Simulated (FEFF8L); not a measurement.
# Co₂NiS₄: extended fine structure at the Ni K edge at several temperatures

Co₂NiS₄ in the cubic space group Fd3̄m, with a = 9.291 Å. The EXAFS of the Ni atoms was computed with FEFF from the structure: scattering paths within 4.5 Å, amplitude factor 0.9. Left: the oscillations, weighted by k². Right: the size of their Fourier transform over k from 3 to 14.5 1/Å. The nearest neighbours are four S at 2.16 Å, 12 Co at 3.85 Å and 12 S at 3.88 Å.

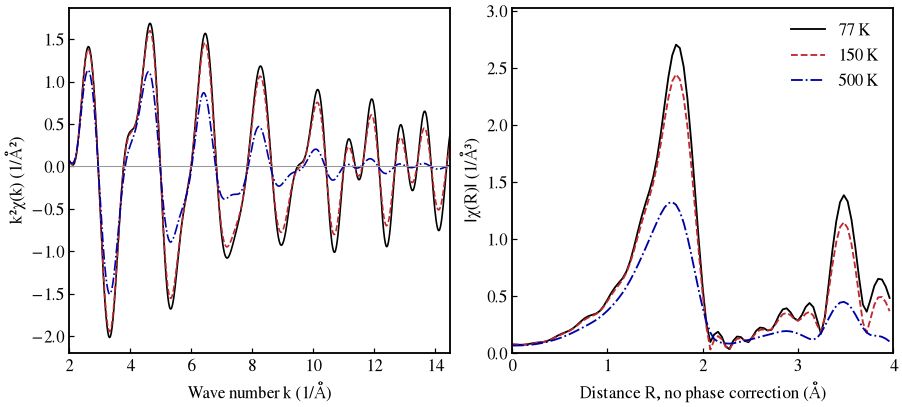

From 77 to 500 K the oscillations between 8 and 12 1/Å shrink to 28 % of their size, and the transform's peak at 1.73 Å, the highest at 77 K, to 49 %. The thermal motion of the atoms smears the distances, which damps the signal more the larger k is. Its size comes from a correlated Debye model with an assumed Debye temperature of 420 K, not from measured or computed vibrations. One Debye temperature serves for all pairs, so stiff bonds are damped too much and soft ones too little. The atoms keep the same mean places at all temperatures: expansion and changes of structure are left out. The cell is a computed one, so distances may differ a little from measured ones.

What the underlying runs cost (FEFF8L, Co2NiS4, core hole full), all on 1 thread of Intel Xeon Platinum 8259CL at 2.50GHz (Skylake/Cascade Lake), shared host:

| run | runs | wall time |
| --- | --- | --- |
| EXAFS paths | 1 | 1.1 s |
| EXAFS from stored paths | 2 | 0.07 s each |

Each time is that of one step. Some steps read the files of earlier runs, which need not all be listed here.
